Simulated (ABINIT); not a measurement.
# Completion of the band sum in GW: MgO (P6_3mc), part 2 of 2

Wanted: gap and time of MgO (P6_3mc) with truncated and completed band sums.

ABINIT 10.8.3; PBEsol and many-body steps on it, plane waves. Known limits of the many-body steps: not at the basis limit; coarse k mesh.

So far. Step 4 (81 bands): The gap on the mesh goes from 3.36 eV to 5.34 eV, a correction of +1.98 eV. Step 6 (24 bands): Against G0W0 in ABINIT (3×3×2 mesh, 81 bands, screening to 152.4 eV, Godby-Needs plasmon pole), the gap moves by +0.358 eV.

### Step 7. Screening, 3×3×2 mesh, 24 bands, screening to 152.4 eV

This step: RPA screening on PBEsol, plane waves, norm-conserving pseudopotentials.

Contents of run.abi:

```
acell 3*1.0 Angstrom
rprim 
  3.307786986490 0.000000000027 0.000000000000
  -1.653893493269 2.864627560595 0.000000000000
  0.000000000000 0.000000000000 4.982881670000
ntypat 2
znucl 12 8
natom 4
typat 1 1 2 2
xred 
  0.333333333333 0.666666666667 0.002159740000
  0.666666666667 0.333333333333 0.502159740000
  0.333333333333 0.666666666667 0.402440260000
  0.666666666667 0.333333333333 0.902440260000
pp_dirpath "pseudos"
pseudos "Mg.upf, O.upf"
ecut 38
ngkpt 3 3 2
nshiftk 1
shiftk 0 0 0
kptopt 1
chksymbreak 0
istwfk *1
occopt 1
irdwfk 1
optdriver 3
nband 24
ecuteps 5.6
inclvkb 2
awtr 1
symchi 1
gwcomp 1
gwencomp 2
indata_prefix "in"
outdata_prefix "out"
tmpdata_prefix "tmp"
```

Run with:

```
OMP_NUM_THREADS=1 mpirun -n 4 abinit run.abi > log
```

Numbers of over 12 decimals in the logs are rounded to 6 here.

The program printed:

```text
.Version 10.8.3 of ABINIT. v10.8.2 released Aug 2026.

 Symmetries : space group P6_3 m c (#186); Bravais hP (primitive hexag.)
[... echo of the input left out ...]
== DATASET  1 ==================================================================
-   mpi_nproc: 4, omp_nthreads: 1 (-1 if OMP is not activated)

--- !DatasetInfo
iteration_state: {dtset: 1, }
dimensions: {natom: 4, nkpt: 6, mband: 24, nsppol: 1, nspinor: 1, nspden: 1, mpw: 3588, }
cutoff_energies: {ecut:  38.0, pawecutdg:  -1.0, }
[...]
--------------------------------------------------------------------------------
[... chi0 elements left out ...]
 For q-point:  0.000010 0.000020 0.000030
  dielectric constant =   3.0257
  dielectric constant without local fields =   3.1625

  Average fulfillment of the sum rule on Im[epsilon] for q-point    1 :    107.11  [%]
[... wings left out ...]
  q-point number  2        q = ( 0.333333, 0.000000, 0.000000) [r.l.u.]
--------------------------------------------------------------------------------
[... chi0 elements left out ...]
  Average fulfillment of the sum rule on Im[epsilon] for q-point    2 :    115.86  [%]

 [... 4 further q-points ...]
```

Elapsed: 5.4 s, on 4 MPI ranks of Arm Neoverse V2, shared host; peak memory 0.47 GiB; 21 s of CPU time.

Numbers from this step:

| Quantity | Value |
| --- | --- |
| ε∞ with local fields, on this mesh, along the program's q direction | 3.026 |
| the same without local fields | 3.163 |
| plasma frequency | 30.57 eV |
| plane waves in the screening matrix | 197 |

### Step 8. 24 bands, completed

This step: G0W0 on PBEsol, plane waves, norm-conserving pseudopotentials.

run.abi, as its differences from that of step 7:

```diff
@@ -25,8 +25,15 @@
 irdwfk 1
-optdriver 3
+optdriver 4
 nband 24
+gwcalctyp 0
+ecutsigx 38
+symsigma 1
+nkptgw 1
+kptgw 
+  0.0000000000 0.0000000000 0.0000000000
+bdgw 
+  14 18
 ecuteps 5.6
-inclvkb 2
-awtr 1
-symchi 1
+irdscr 1
+ppmodel 1
 gwcomp 1
```

The program printed:

```text
.Version 10.8.3 of ABINIT. v10.8.2 released Aug 2026.

 Symmetries : space group P6_3 m c (#186); Bravais hP (primitive hexag.)
[... echo of the input left out ...]
== DATASET  1 ==================================================================
-   mpi_nproc: 4, omp_nthreads: 1 (-1 if OMP is not activated)

--- !DatasetInfo
iteration_state: {dtset: 1, }
dimensions: {natom: 4, nkpt: 6, mband: 24, nsppol: 1, nspinor: 1, nspden: 1, mpw: 3588, }
cutoff_energies: {ecut:  38.0, pawecutdg:  -1.0, }
[...]
16   2.259 -19.448 -24.889   3.749   0.794  -0.259 -20.793  -1.345   0.914
       17   5.624 -10.879  -6.575  -2.993   0.856  -0.168  -9.757   1.122   6.746
       18  10.677 -10.754  -5.463  -3.468   0.864  -0.158  -9.179   1.575  12.252

== END DATASET(S) ==============================================================
================================================================================

 -outvars: echo values of variables after computation  --------
           etotal      0.0000000000E+00
            nband          24
             nkpt           6
          spgroup         186
 [... the other variables as echoed above ...]

 Calculation completed.
```

It took 2.2 s on 4 MPI ranks; peak memory 0.12 GiB; 8.5 s of CPU time.

Numbers from this step:

* G0W0 gap on the points computed: 5.832 eV
* starting gap on the mesh: 3.365 eV
* k of the valence top: 0, 0, 0
* k of the conduction bottom: 0, 0, 0
* least direct G0W0 gap on the computed points: 5.832 eV

Against G0W0 in ABINIT (3×3×2 mesh, 81 bands, screening to 152.4 eV, Godby-Needs plasmon pole), the gap moves by +0.489 eV.

### Step 9. Screening, 3×3×2 mesh, 39 bands, screening to 152.4 eV

This step: RPA screening on PBEsol, plane waves, norm-conserving pseudopotentials.

run.abi, as its differences from that of step 8:

```diff
@@ -25,17 +25,8 @@
 irdwfk 1
-optdriver 4
-nband 24
-gwcalctyp 0
-ecutsigx 38
-symsigma 1
-nkptgw 1
-kptgw 
-  0.0000000000 0.0000000000 0.0000000000
-bdgw 
-  14 18
+optdriver 3
+nband 39
 ecuteps 5.6
-irdscr 1
-ppmodel 1
-gwcomp 1
-gwencomp 2
+inclvkb 2
+awtr 1
+symchi 1
 indata_prefix "in"
```

The program printed:

```text
.Version 10.8.3 of ABINIT. v10.8.2 released Aug 2026.

 Symmetries : space group P6_3 m c (#186); Bravais hP (primitive hexag.)
[... echo of the input left out ...]
== DATASET  1 ==================================================================
-   mpi_nproc: 4, omp_nthreads: 1 (-1 if OMP is not activated)

--- !DatasetInfo
iteration_state: {dtset: 1, }
dimensions: {natom: 4, nkpt: 6, mband: 39, nsppol: 1, nspinor: 1, nspden: 1, mpw: 3588, }
cutoff_energies: {ecut:  38.0, pawecutdg:  -1.0, }
[...]
--------------------------------------------------------------------------------
[... chi0 elements left out ...]
 For q-point:  0.000010 0.000020 0.000030
  dielectric constant =   3.1200
  dielectric constant without local fields =   3.3400

  Average fulfillment of the sum rule on Im[epsilon] for q-point    1 :     23.04  [%]
[... wings left out ...]
  q-point number  2        q = ( 0.333333, 0.000000, 0.000000) [r.l.u.]
--------------------------------------------------------------------------------
[... chi0 elements left out ...]
  Average fulfillment of the sum rule on Im[epsilon] for q-point    2 :     29.51  [%]

 [... 4 further q-points ...]
```

Wall time 4.2 s (4 MPI ranks); peak memory 0.5 GiB.

This step gave:

```
ε∞ with local fields, on this mesh, along the program's q direction : 3.12
the same without local fields                                       : 3.34
plasma frequency                                                    : 30.57 eV
plane waves in the screening matrix                                 : 197
```

### Step 10. 39 bands

This step: G0W0 on PBEsol, plane waves, norm-conserving pseudopotentials.

run.abi, as its differences from that of step 9:

```diff
@@ -25,8 +25,15 @@
 irdwfk 1
-optdriver 3
+optdriver 4
 nband 39
+gwcalctyp 0
+ecutsigx 38
+symsigma 1
+nkptgw 1
+kptgw 
+  0.0000000000 0.0000000000 0.0000000000
+bdgw 
+  14 18
 ecuteps 5.6
-inclvkb 2
-awtr 1
-symchi 1
+irdscr 1
+ppmodel 1
 indata_prefix "in"
```

The program printed:

```text
.Version 10.8.3 of ABINIT. v10.8.2 released Aug 2026.

 Symmetries : space group P6_3 m c (#186); Bravais hP (primitive hexag.)
[... echo of the input left out ...]
== DATASET  1 ==================================================================
-   mpi_nproc: 4, omp_nthreads: 1 (-1 if OMP is not activated)

--- !DatasetInfo
iteration_state: {dtset: 1, }
dimensions: {natom: 4, nkpt: 6, mband: 39, nsppol: 1, nspinor: 1, nspden: 1, mpw: 3588, }
cutoff_energies: {ecut:  38.0, pawecutdg:  -1.0, }
[...]
16   2.259 -19.448 -24.889   4.657   0.789  -0.267 -20.067  -0.619   1.640
       17   5.624 -10.879  -6.575  -2.671   0.851  -0.175  -9.489   1.390   7.014
       18  10.677 -10.754  -5.463  -3.153   0.852  -0.174  -8.933   1.820  12.498

== END DATASET(S) ==============================================================
================================================================================

 -outvars: echo values of variables after computation  --------
           etotal      0.0000000000E+00
            nband          39
             nkpt           6
          spgroup         186
 [... the other variables as echoed above ...]

 Calculation completed.
```

It took 2.5 s on 4 MPI ranks; peak memory 0.12 GiB; 9.3 s of CPU time.

This step gave:

```
G0W0 gap on the points computed              : 5.374 eV
starting gap on the mesh                     : 3.365 eV
k of the valence top                         : 0, 0, 0
k of the conduction bottom                   : 0, 0, 0
least direct G0W0 gap on the computed points : 5.374 eV
```

Against G0W0 in ABINIT (3×3×2 mesh, 81 bands, screening to 152.4 eV, Godby-Needs plasmon pole), the gap moves by +0.031 eV.

### Step 11. Screening, 3×3×2 mesh, 39 bands, screening to 152.4 eV

This step: RPA screening on PBEsol, plane waves, norm-conserving pseudopotentials.

run.abi, as its differences from that of step 10:

```diff
@@ -25,15 +25,10 @@
 irdwfk 1
-optdriver 4
+optdriver 3
 nband 39
-gwcalctyp 0
-ecutsigx 38
-symsigma 1
-nkptgw 1
-kptgw 
-  0.0000000000 0.0000000000 0.0000000000
-bdgw 
-  14 18
 ecuteps 5.6
-irdscr 1
-ppmodel 1
+inclvkb 2
+awtr 1
+symchi 1
+gwcomp 1
+gwencomp 2
 indata_prefix "in"
```

The program printed:

```text
.Version 10.8.3 of ABINIT. v10.8.2 released Aug 2026.

 Symmetries : space group P6_3 m c (#186); Bravais hP (primitive hexag.)
[... echo of the input left out ...]
== DATASET  1 ==================================================================
-   mpi_nproc: 4, omp_nthreads: 1 (-1 if OMP is not activated)

--- !DatasetInfo
iteration_state: {dtset: 1, }
dimensions: {natom: 4, nkpt: 6, mband: 39, nsppol: 1, nspinor: 1, nspden: 1, mpw: 3588, }
cutoff_energies: {ecut:  38.0, pawecutdg:  -1.0, }
[...]
--------------------------------------------------------------------------------
[... chi0 elements left out ...]
 For q-point:  0.000010 0.000020 0.000030
  dielectric constant =   3.1303
  dielectric constant without local fields =   3.3400

  Average fulfillment of the sum rule on Im[epsilon] for q-point    1 :    104.36  [%]
[... wings left out ...]
  q-point number  2        q = ( 0.333333, 0.000000, 0.000000) [r.l.u.]
--------------------------------------------------------------------------------
[... chi0 elements left out ...]
  Average fulfillment of the sum rule on Im[epsilon] for q-point    2 :    107.32  [%]

 [... 4 further q-points ...]
```

It took 10 s on 4 MPI ranks; peak memory 0.53 GiB.

Numbers from this step:

```yaml
eps_infinity_with_local_fields_on_this_mesh_along_the_program_s_q_direction: 3.130
the_same_without_local_fields: 3.34
plasma_frequency: 30.57 eV
plane_waves_in_the_screening_matrix: 197
```

### Step 12. 39 bands, completed

This step: G0W0 on PBEsol, plane waves, norm-conserving pseudopotentials.

run.abi, as its differences from that of step 11:

```diff
@@ -25,8 +25,15 @@
 irdwfk 1
-optdriver 3
+optdriver 4
 nband 39
+gwcalctyp 0
+ecutsigx 38
+symsigma 1
+nkptgw 1
+kptgw 
+  0.0000000000 0.0000000000 0.0000000000
+bdgw 
+  14 18
 ecuteps 5.6
-inclvkb 2
-awtr 1
-symchi 1
+irdscr 1
+ppmodel 1
 gwcomp 1
```

The program printed:

```text
.Version 10.8.3 of ABINIT. v10.8.2 released Aug 2026.

 Symmetries : space group P6_3 m c (#186); Bravais hP (primitive hexag.)
[... echo of the input left out ...]
== DATASET  1 ==================================================================
-   mpi_nproc: 4, omp_nthreads: 1 (-1 if OMP is not activated)

--- !DatasetInfo
iteration_state: {dtset: 1, }
dimensions: {natom: 4, nkpt: 6, mband: 39, nsppol: 1, nspinor: 1, nspden: 1, mpw: 3588, }
cutoff_energies: {ecut:  38.0, pawecutdg:  -1.0, }
[...]
16   2.259 -19.448 -24.889   3.783   0.793  -0.261 -20.763  -1.315   0.944
       17   5.624 -10.879  -6.575  -3.244   0.853  -0.172  -9.975   0.904   6.528
       18  10.677 -10.754  -5.463  -3.876   0.855  -0.170  -9.545   1.209  11.886

== END DATASET(S) ==============================================================
================================================================================

 -outvars: echo values of variables after computation  --------
           etotal      0.0000000000E+00
            nband          39
             nkpt           6
          spgroup         186
 [... the other variables as echoed above ...]

 Calculation completed.
```

It took 2.4 s on 4 MPI ranks; peak memory 0.12 GiB; 9.3 s of CPU time.

This step gave:

| Item | Value |
| --- | --- |
| G0W0 gap on the points computed | 5.584 eV |
| starting gap on the mesh | 3.365 eV |
| k of the valence top | 0, 0, 0 |
| k of the conduction bottom | 0, 0, 0 |
| least direct G0W0 gap on the computed points | 5.584 eV |

Against G0W0 in ABINIT (3×3×2 mesh, 81 bands, screening to 152.4 eV, Godby-Needs plasmon pole), the gap moves by +0.241 eV.

### Step 13. The runs together

Times are wall times on 4 MPI ranks of Arm Neoverse V2, shared host, good to a factor of about two. A run's time includes the screening step that it read.

```
                run   mesh  bands  screening cutoff (eV)  DFT gap (eV)  gap on the mesh (eV)  direct (eV)  ε∞ used   time
           81 bands  3×3×2     81                  152.4         3.365                 5.343        5.343     3.15   12 s
           24 bands  3×3×2     24                  152.4         3.365                 5.701        5.701     3.01  4.8 s
24 bands, completed  3×3×2     24                  152.4         3.365                 5.832        5.832     3.03  7.6 s
           39 bands  3×3×2     39                  152.4         3.365                 5.374        5.374     3.12  6.7 s
39 bands, completed  3×3×2     39                  152.4         3.365                 5.584        5.584     3.13   13 s
```

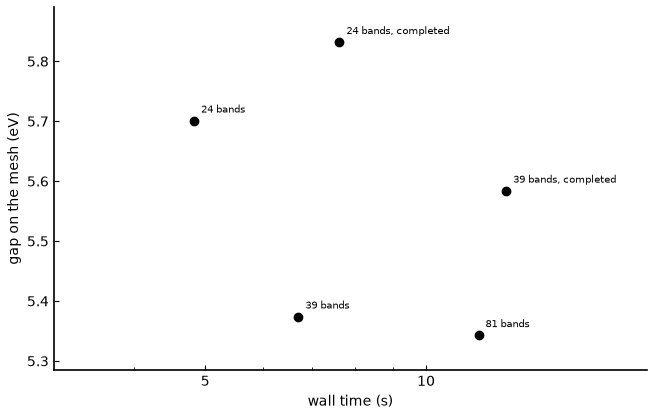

Result against wall time.

### Step 14. Outcome

| Item | Value |
| --- | --- |
| 81 bands | 5.343 eV |
| 24 bands | 5.701 eV |
| 24 bands, completed | 5.832 eV |
| 39 bands | 5.374 eV |
| 39 bands, completed | 5.584 eV |

**Reading.** 24 bands: +0.358 eV against 81 bands. 24 bands, completed: +0.489 eV against 81 bands. 39 bands: +0.031 eV against 81 bands. 39 bands, completed: +0.241 eV against 81 bands. The row with most bands is itself short of the limit, so it is no exact reference, and agreement of a truncated run with it can be a cancellation between the edges. In the G0W0 runs levels were corrected at 1 k point alone, so a gap called «on the mesh» is the least over those, and an edge elsewhere would be missed. The 3×3×2 mesh is coarse for this cell, which bears on the long-range parts of exchange and screening.

[Paths, hosts, dates, memory and timing lines, banners, echoed tables and standing remarks are left out of the program output.]

[Logs are printed without paths, hosts, clocks, repeated set-up lines and the standing remarks that a program may print on its own settings, such as how far it seeks lower states.]

[Runs of the session that timed out or met a known fault of the program may be left out.]

[Hosts, paths, dates, database ids (printed as entryN), source tags and the programs' standing remarks are cut or masked in the printed files.]

[G0W0 gaps are taken among the corrected bands and points alone; a level outside them can change the order at an edge.]

[Where the unnamed code stands beside ABINIT at settings called matched, ABINIT's density can come from a denser mesh and the files from another edition; pairs whose starting gaps differed by over 0.03 eV were left out, so agreement reads better than it is.]
